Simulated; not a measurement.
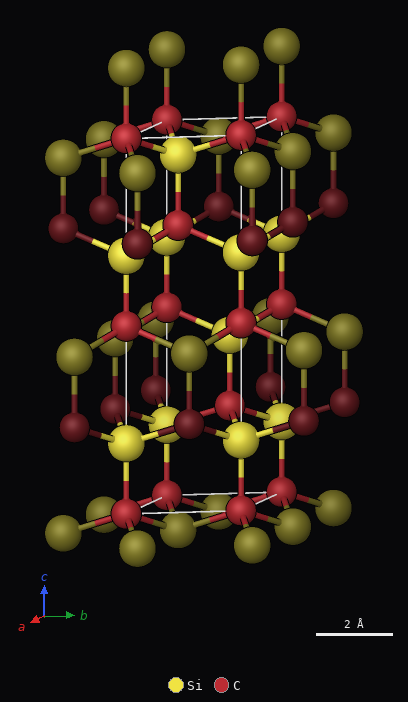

*The input geometry (ball-and-stick view of the cell of the calculation, seen slightly off an axis; neighbours outside the cell are drawn fainter).*

## Run report: SiC, single-point calculation

SiC (P6₃mc, 8 atoms in the cell), computed with DFT r2SCAN, scalar-relativistic, plane waves, PAW, no spin polarisation.

The structure derives from a Materials Project entry. It belongs to a series of runs on one base structure; here: band edges sought over the zone.

**The input**
```yaml
crystal:
  lattice:
    - [3.07755931, -2.9e-09, 0.0]
    - [-1.5387796525, 2.6652445455, 0.0]
    - [0.0, 0.0, 10.0767692094]
  atoms:
    - { symbol: Si, position: [0.6666666667, 0.3333333333, 0.9378376191] }
    - { symbol: Si, position: [0.3333333333, 0.6666666667, 0.4378376191] }
    - { symbol: Si, position: [0.0, 0.0, 0.6878931826] }
    - { symbol: Si, position: [0.0, 0.0, 0.1878931826] }
    - { symbol: C, position: [0.6666666667, 0.3333333333, 0.7498040047] }
    - { symbol: C, position: [0.3333333333, 0.6666666667, 0.2498040047] }
    - { symbol: C, position: [0.0, 0.0, 0.5004641937] }
    - { symbol: C, position: [0.0, 0.0, 0.0004641937] }
basis:
  ecutwfc: 500
  xc_grid: 3
kpoints:
  mp_grid: { grid: [12, 12, 4] }
  band_path: { path: [VBM, CBM], npoints: 2 }
hamiltonian:
  xc: r2scan
scf:
  occupations: { method: gaussian, width: 0.01 }
output:
  forces: true
  stress: true
  eigenvalues: true
```

Command:
```bash
dft run input.yaml --threads 8 --pin off --max-ram 20480MiB --backend cpu --events-out ev --progress --plain --runs-dir out
```

**What the program printed**
```
Engine: dft, x86_64-unknown-linux-gnu
Pseudopotentials: kind: paw
Pseudopotential: Si, paw, valence charge 4, recommended cutoff 500 eV (meta_gga), Si.paw
Pseudopotential: C, paw, valence charge 4, recommended cutoff 500 eV (meta_gga), C.paw
Functional definition: r2SCAN
  parameter k0 = 0.174
  parameter k1 = 0.065
  parameter a1 = 4.9479
  exchange = r2scan_x(k0 = k0, k1 = k1, a1 = a1)
  correlation = r2scan_c
Crystal: 8 atoms, lattice volume = 82.654 Å³
Basis set: ecut = 500 eV, 2137 PW (Γ), exchange–correlation on 72×72×225 points (27 copies of the dense FFT grid, shifted against one another)
Bands: 24, of which v1, the nominal top of the filled ones, is band 16 counted from 1 (15 counted from 0)
Symmetry: 12 space group operations
Space group: P63mc (ITA 186), of the structure as read, at distance tolerance 4.4e-5 Å
k-points: 57 of 576 (time reversal used)
Non-local potential: Si, projectors of the file, l = 0: 2, l = 1: 2, l = 2: 2
Non-local potential: C, projectors of the file, l = 0: 2, l = 1: 2, l = 2: 1
PAW form: soft (Blöchl's): semilocal exchange-correlation on the pseudo side does not see the compensation charge
PAW frozen core: Si, regenerated for the run's functional (the file was generated under x = pbe(κ = 0.804, μ = 0.2195149727645171), c = pbe(β = 0.06672455060314922))
PAW frozen core: C, regenerated for the run's functional (the file was generated under x = pbe(κ = 0.804, μ = 0.2195149727645171), c = pbe(β = 0.06672455060314922))
PAW one-centre angular grid: Si, 302 points (default); XC on 160 Gauss nodes
PAW one-centre angular grid: C, 302 points (default); XC on 239 of its mesh's 2573 points in the sphere
Initial density: superposition of atomic densities (neutral atoms: chi_scale 0, normalization atom), corrected by the library's trained network
Initial wavefunctions: pseudopotential atomic-orbital guess
Functional: x = r2scan, c = r2scan; τ floored in thin density (d = 2e-4 eV/Å³)
SCF iter   1: F=—  HF=-3565.158486 eV  |F-HF|=—  |Δ(HF+E_count)|=         —  Δρ=5.82e-3  dr2=1.84e-2  dr2_τ=7.77e-1  ethr=1.77e-3  ⟨swp⟩=6.7  Hψ=7871  notcnv=0
preconditioner: auto → none  [insulator: Δε(μ)=2.540 eV  Ē_g=12.790 eV  σ=0.010 eV  W_gap=1.00  n_scr=6 (ndim 8)  ℏωp=23.1 eV  f_vac=0.000  D(μ)=0.00/eV (n_scr^D=0)  ε∞_Penn≈4.3]
SCF iter   2: F=—  HF=-3565.336020 eV  |F-HF|=—  |Δ(HF+E_count)|=   1.78e-1  Δρ=4.02e-3  dr2=7.31e-3  dr2_τ=1.41e-4  ethr=5.75e-5  ⟨swp⟩=3.0  Hψ=3299  notcnv=0  defer=174
SCF iter   3: F=—  HF=-3565.336137 eV  |F-HF|=—  |Δ(HF+E_count)|=   1.17e-4  Δρ=1.47e-3  dr2=2.17e-3  dr2_τ=9.56e-5  ethr=2.28e-5  ⟨swp⟩=2.1  Hψ=2368  notcnv=0  defer=174
SCF iter   4: F=—  HF=-3565.335883 eV  |F-HF|=—  |Δ(HF+E_count)|=   2.54e-4  Δρ=3.91e-4  dr2=1.26e-4  dr2_τ=2.06e-5  ethr=6.77e-6  ⟨swp⟩=2.2  Hψ=2266  notcnv=0  defer=174
SCF iter   5: F=—  HF=-3565.335873 eV  |F-HF|=—  |Δ(HF+E_count)|=   1.04e-5  Δρ=8.13e-5  dr2=2.99e-6  dr2_τ=5.45e-7  ethr=3.93e-7  ⟨swp⟩=2.2  Hψ=1919  notcnv=0  defer=174
SCF iter   6: F=—  HF=-3565.335871 eV  |F-HF|=—  |Δ(HF+E_count)|=   1.18e-6  Δρ=4.20e-5  dr2=1.44e-6  dr2_τ=3.06e-8  ethr=9.34e-9  ⟨swp⟩=2.0  Hψ=2095  notcnv=0  defer=174
SCF iter   7: F=—  HF=-3565.335872 eV  |F-HF|=—  |Δ(HF+E_count)|=   1.58e-7  Δρ=2.04e-5  dr2=2.75e-7  dr2_τ=3.67e-9  ethr=4.50e-9  ⟨swp⟩=2.5  Hψ=1868  notcnv=0  defer=174
SCF iter   8: F=-3565.335872 eV  HF=-3565.335872 eV  |F-HF|=3.44e-9  |Δ(HF+E_count)|=   4.70e-8  Δρ=4.91e-6  dr2=1.33e-8  dr2_τ=2.24e-10  ethr=3.13e-10  ⟨swp⟩=9.3  Hψ=5961  notcnv=0
SCF 1 converged in 8 iterations: F = -3565.335872 eV  dr2 = 1.33e-8
  greatest PAW one-centre occupation: 0.659 electrons in one spin orbital (limit 2), on the C atom at site 5 (counted from 0), in its partial waves of l = 0
NSCF: frozen V_eff on 28 k-points
NSCF: frozen V_eff on 28 k-points
NSCF: frozen V_eff on 28 k-points
NSCF: frozen V_eff on 28 k-points
NSCF: frozen V_eff on 4 k-points
NSCF: frozen V_eff on 8 k-points
NSCF: frozen V_eff on 8 k-points
NSCF: frozen V_eff on 8 k-points
NSCF: frozen V_eff on 5 k-points
NSCF: frozen V_eff on 5 k-points
NSCF: frozen V_eff on 3 k-points
SCF converged after 8 iterations
Free energy (F): -3565.335872 eV
Harris-Foulkes:  -3565.335872 eV  (|F-HF|=3.44e-9)
Internal energy: -3565.335872 eV  (E = F + TS)
E sigma→0 (E₀):  -3565.335872 eV
Fermi energy:    10.748274 eV
--- Per-component energies (eV) ---
  E_band       = 102.316184
  E_kinetic    = 544.266005
  E_local      = -415.839582  (includes V_loc(G=0)·N_el)
  E_nonlocal   = 201.435127
  E_hartree    = 130.694612
  E_xc         = -405.500606
  E_vxc        = -474.660104  (∫ρ·V_xc dr)
  E_paw        = -2481.156313  (= ΣΔE_a)
  E_vpaw       = -36.558775  (= ΣTr[D̂ρ^β])
  E_aug_tail   = 0.000033  (compensation charges beyond the density's cutoff)
  E_vtau       = 22.282780  (kinetic-family band-sum trace: ∫τ·v_τ [+ j·A + Jᵃ·Aᵃ] dr)
  E_ewald      = -1138.830321
  E_core_change = -0.404827  (= ΣΔE_core)
  E_smearing   = -0.000000  (= −TS)
  E_closure    = -0.000000  (closes the sum)
  Σ components = -3565.335872   (vs F -3565.335872, Δ=0.00e0)
--- Forces (eV/Å), atoms counted from 1 ---
  atom   1  Si    -0.00000000    -0.00000000    -0.00022185
  atom   2  Si     0.00000000     0.00000000    -0.00022185
  atom   3  Si     0.00000000     0.00000000    -0.00001664
  atom   4  Si    -0.00000000    -0.00000000    -0.00001664
  atom   5  C     -0.00000000    -0.00000000     0.00014312
  atom   6  C      0.00000000     0.00000000     0.00014312
  atom   7  C     -0.00000000    -0.00000000     0.00009901
  atom   8  C      0.00000000     0.00000000     0.00009901
  max |Σ_I F_I| component: 7.28e-6 eV/Å
--- Stress (GPa, compression-positive) ---
        0.006546      -0.000000       0.000000
        0.000000       0.006546       0.000000
        0.000000       0.000000      -0.014253
  P = ⅓ Tr σ = -0.0004 GPa (-0.004 kbar)
--- Band table (eV; the first three rows and the last of 57) ---
  k-point 0: bands = ["-6.8223", "-5.6047", "-5.5660", "-3.1921", "0.5426", "4.8798", "4.9277", "8.2033", "8.2033", "8.6879", "8.6879", "8.8376", "8.8376", "9.3974", "9.4493", "9.4493", "15.1002", "15.6937", "16.3099", "16.3477", "16.9601", "16.9601", "16.9702", "16.9702"]
  k-point 1: bands = ["-6.7430", "-6.1176", "-4.9304", "-3.5147", "0.9948", "3.4173", "6.4206", "8.2421", "8.2421", "8.5272", "8.5272", "8.9513", "9.0162", "9.0162", "9.3912", "9.3912", "15.1560", "15.5420", "16.5338", "16.5955", "17.0048", "17.0048", "17.0053", "17.0053"]
  k-point 2: bands = ["-6.5065", "-6.5065", "-4.1992", "-4.1992", "2.0632", "2.0632", "7.8420", "7.8420", "8.3544", "8.3544", "8.3544", "8.3544", "9.2332", "9.2332", "9.2332", "9.2332", "15.3146", "15.3146", "16.8014", "16.8014", "17.0490", "17.0490", "17.0490", "17.0490"]
  k-point 56: bands = ["-2.1432", "-2.1432", "-2.0708", "-2.0708", "1.8387", "1.8387", "2.1498", "2.1498", "3.5103", "3.5103", "4.2612", "4.2612", "6.5942", "6.5942", "6.8955", "6.8955", "13.1174", "13.1174", "16.7074", "16.7074", "16.7540", "16.7540", "18.9199", "18.9199"]
```

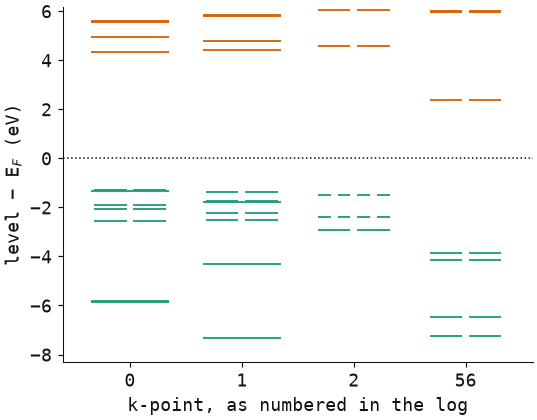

*Kohn–Sham levels near the Fermi level (dotted) at the few k-points that the log prints; levels within 0.02 eV of each other stand side by side.*

Among these points the highest filled and lowest empty levels are 3.67 eV apart; the gap on the full mesh, 2.60 eV, has an edge at a point that isn't printed.

**Key numbers**

```csv
quantity,value
outcome,converged
space group (tolerance 0.01 Å),P6₃mc (186)
electrons treated,32
free energy,−3565.3359 eV
Fermi energy,10.748 eV
gap on the k-point mesh,2.60 eV
gap on the band path,2.60 eV
pressure,0.00 GPa
largest force (length of the vector),under 0.001 eV/Å
hardware,"8 threads of Intel Xeon @ 2.50GHz (Skylake/Cascade Lake), 32 GiB of memory available, shared host"
wall time,8.8 s (CPU time 62 s)
peak memory,0.58 GiB
```
